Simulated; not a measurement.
**Single-point calculation of Ir**

Ir (1 atom in the cell), computed with DFT, PBEsol, plane waves, PAW, no spin polarisation.

The structure derives from an entry of the Crystallography Open Database.

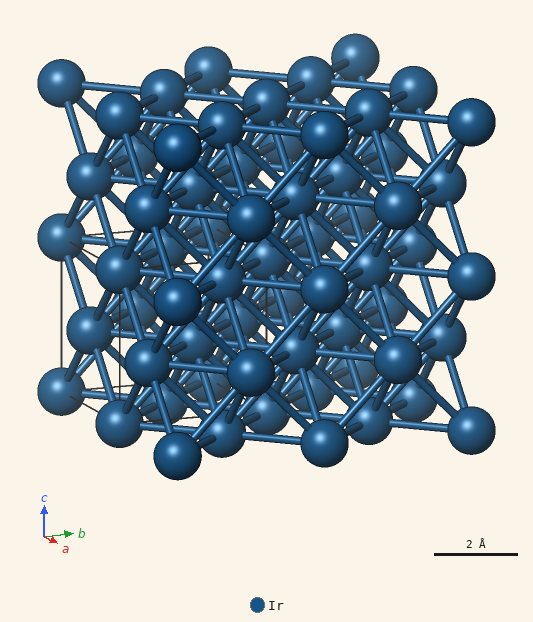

Figure 1. The input geometry (ball-and-stick view of the cell 4 times as large as that of the calculation, set on its symmetry axes, repeated 2 × 2 × 2, seen slightly off an axis).

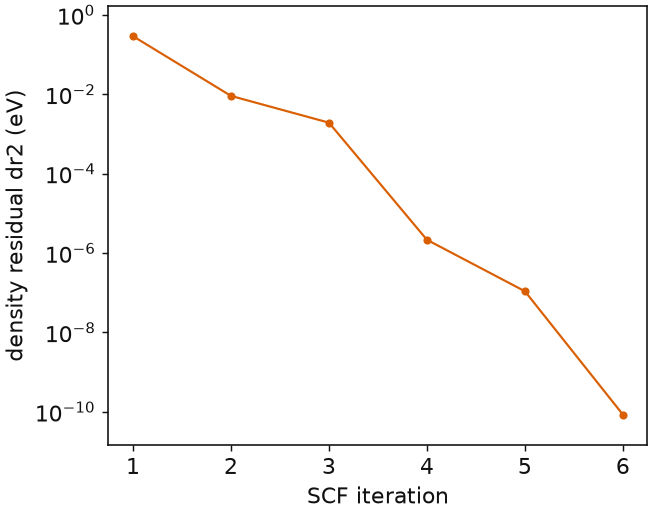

Figure 2. Convergence of the self-consistent field: density residual dr2 against the SCF iteration. The residual falls at every step.

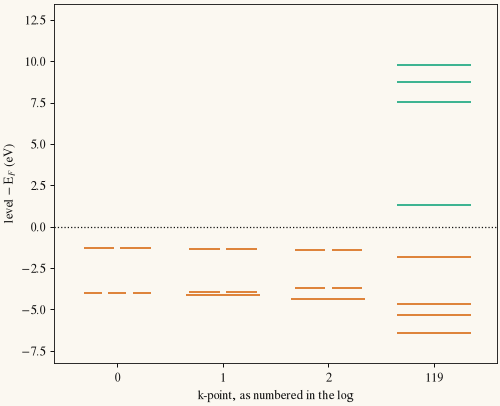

Figure 3. Kohn–Sham levels near the Fermi level (dotted) at the few k-points that the log prints; levels within 0.02 eV of each other stand side by side. The system is metallic on the full mesh.

These pictures come from the run below.

The input
```yaml
crystal:
  lattice:
    - [2.7083818992, 0.0, 0.0]
    - [-1.3541909496, 2.3455275278, 0.0]
    - [1.3541909496, 0.7818425093, 2.2113845605]
  atoms:
    - { symbol: Ir, position: [0.0, 0.0, 0.0] }
basis:
  ecutwfc: 420
kpoints:
  mp_grid: { grid: [15, 15, 15] }
hamiltonian:
  xc: pbesol
scf:
  occupations: { method: gaussian, width: 0.1 }
  initial_density: { chi_scale: 0.1 }
output:
  forces: true
  eigenvalues: true
  stress: true
```

Launch command:
```bash
dft run input.yaml --threads 1 --pin off --max-ram 2560MiB --backend cpu --events-out ev --progress --plain --runs-dir out
```

Output
```
Engine: dft, aarch64-unknown-linux-gnu
Pseudopotentials: kind: paw
Pseudopotential: Ir, paw, valence charge 17, recommended cutoff 420 eV (normal), Ir.paw
Functional definition: PBEsol
  exchange = pbesol_x
  correlation = pbesol_c
Crystal: 1 atoms, lattice volume = 14.048 Å³
Basis set: ecut = 420 eV, 283 PW (Γ), exchange–correlation on 40×40×40 points (8 copies of the dense FFT grid, shifted against one another)
Bands: 13, of which v1, the nominal top of the filled ones, is band 9 counted from 1 (8 counted from 0)
Symmetry: 48 space group operations
Space group: Fm-3m (ITA 225), of the structure as read, at distance tolerance 2.4e-5 Å
k-points: 120 of 3375
Non-local potential: Ir, projectors of the file, l = 0: 3, l = 1: 2, l = 2: 2, l = 3: 1
PAW form: soft (Blöchl's): semilocal exchange-correlation on the pseudo side does not see the compensation charge
PAW frozen core: Ir, regenerated for the run's functional, and the local potential with it (the file was generated under x = pbe(κ = 0.804, μ = 0.2195149727645171), c = pbe(β = 0.06672455060314922))
PAW one-centre angular grid: Ir, 590 points (default); XC on 64 Gauss nodes
Initial density: superposition of atomic densities (chi_scale 0.1, normalization cell)
Initial wavefunctions: pseudopotential atomic-orbital guess
Functional: x = pbesol(κ = 0.804, μ = 0.12345679012345678), c = pbesol(β = 0.046)
SCF iter   1: F=—  HF=-11799.151953 eV  |F-HF|=—  |Δ(HF+E_count)|=         —  Δρ=5.32e-2  dr2=2.92e-1  ethr=3.10e-3  ⟨swp⟩=5.0  Hψ=7580  notcnv=0
preconditioner: auto → none  [metal: Δε(μ)=0.036 eV  Ē_g=14.226 eV  σ=0.100 eV  W_gap=0.20  n_scr=0 (ndim 8)  ℏωp=29.7 eV  f_vac=0.000  D(μ)=0.97/eV (n_scr^D=14)]
SCF iter   2: F=—  HF=-11799.047009 eV  |F-HF|=—  |Δ(HF+E_count)|=   1.05e-1  Δρ=1.72e-2  dr2=9.13e-3  ethr=1.72e-3  ⟨swp⟩=2.7  Hψ=3496  notcnv=0  defer=49
SCF iter   3: F=—  HF=-11799.043672 eV  |F-HF|=—  |Δ(HF+E_count)|=   3.34e-3  Δρ=7.88e-3  dr2=1.93e-3  ethr=5.37e-5  ⟨swp⟩=1.2  Hψ=1726  notcnv=0  defer=49
SCF iter   4: F=—  HF=-11799.042840 eV  |F-HF|=—  |Δ(HF+E_count)|=   8.32e-4  Δρ=2.21e-4  dr2=2.16e-6  ethr=1.13e-5  ⟨swp⟩=1.0  Hψ=1511  notcnv=0  defer=49
SCF iter   5: F=—  HF=-11799.042845 eV  |F-HF|=—  |Δ(HF+E_count)|=   4.81e-6  Δρ=3.65e-5  dr2=1.09e-7  ethr=5.88e-10  ⟨swp⟩=7.7  Hψ=8065  notcnv=0
SCF iter   6: F=-11799.042845 eV  HF=-11799.042845 eV  |F-HF|=1.46e-11  |Δ(HF+E_count)|=   3.68e-8  Δρ=1.44e-6  dr2=8.51e-11  ethr=5.88e-10  ⟨swp⟩=4.0  Hψ=4631  notcnv=0
SCF 1 converged in 6 iterations: F = -11799.042845 eV  dr2 = 8.51e-11
  greatest PAW one-centre occupation: 1.000 electrons in one spin orbital (limit 2), on the Ir atom at site 0 (counted from 0), in its partial waves of l = 0
SCF converged after 6 iterations
Free energy (F): -11799.042845 eV
Harris-Foulkes:  -11799.042845 eV  (|F-HF|=1.46e-11)
Internal energy: -11799.037731 eV  (E = F + TS)
E sigma→0 (E₀):  -11799.040288 eV
Entropy (-TS):   -0.005114 eV (-5.114 meV/atom)
Fermi energy:    25.943720 eV
--- Per-component energies (eV) ---
  E_band       = -82.183927
  E_kinetic    = 623.470309
  E_local      = -1057.924327  (includes V_loc(G=0)·N_el)
  E_nonlocal   = 75.793660
  E_hartree    = 405.453033
  E_xc         = -266.681865
  E_vxc        = -299.937809  (∫ρ·V_xc dr)
  E_paw        = -9088.716163  (= ΣΔE_a)
  E_vpaw       = -234.492037  (= ΣTr[D̂ρ^β])
  E_aug_tail   = 0.000051  (compensation charges beyond the density's cutoff)
  E_ewald      = -2490.697712
  E_core_change = 0.265285  (= ΣΔE_core)
  E_smearing   = -0.005114  (= −TS)
  E_closure    = 0.000000  (closes the sum)
  Σ components = -11799.042845   (vs F -11799.042845, Δ=0.00e0)
--- Forces (eV/Å), atoms counted from 1 ---
  atom   1  Ir    -0.00000000    -0.00000000    -0.00000000
  max |Σ_I F_I| component: 7.70e-33 eV/Å
--- Stress (GPa, compression-positive) ---
       -0.087109       0.000000       0.000000
        0.000000      -0.087109       0.000000
        0.000000       0.000000      -0.087109
  P = ⅓ Tr σ = -0.0871 GPa (-0.871 kbar)
--- Band table (eV; the first three rows and the last of 120) ---
  k-point 0: bands = ["-67.0391", "-23.4802", "-23.4802", "-23.4802", "14.6255", "21.9340", "21.9340", "21.9340", "24.6821", "24.6821", "39.4284", "44.9690", "44.9690"]
  k-point 1: bands = ["-67.0362", "-23.5168", "-23.4852", "-23.4852", "14.8258", "21.8262", "22.0201", "22.0201", "24.6253", "24.6253", "39.7759", "44.0761", "45.3037"]
  k-point 2: bands = ["-67.0279", "-23.6194", "-23.4993", "-23.4993", "15.3952", "21.5705", "22.2290", "22.2290", "24.5234", "24.5234", "40.6818", "42.4235", "46.2690"]
  k-point 119: bands = ["-66.9487", "-24.0373", "-24.0005", "-23.7794", "19.5325", "20.5882", "21.2591", "24.1042", "27.2771", "33.4499", "34.7035", "35.7344", "39.4649"]
```

Key numbers

| quantity | value |
| --- | --- |
| outcome | converged |
| space group (tolerance 0.01 Å) | Fm-3m (225) |
| electrons treated | 17 |
| free energy | −11799.0428 eV |
| Fermi energy | 25.944 eV |
| gap on the k-point mesh | none (metallic) |
| pressure | −0.09 GPa |
| largest force (length of the vector) | under 0.001 eV/Å |
| hardware | 1 thread of Arm Neoverse V1, 112 GiB of memory available, shared host |
| wall time | 1.8 s |
| peak memory | 0.25 GiB |

Settings chosen away from the usual ones: scf.initial_density.chi_scale set to 0.1. Spin–orbit coupling is left out, which matters for Ir.
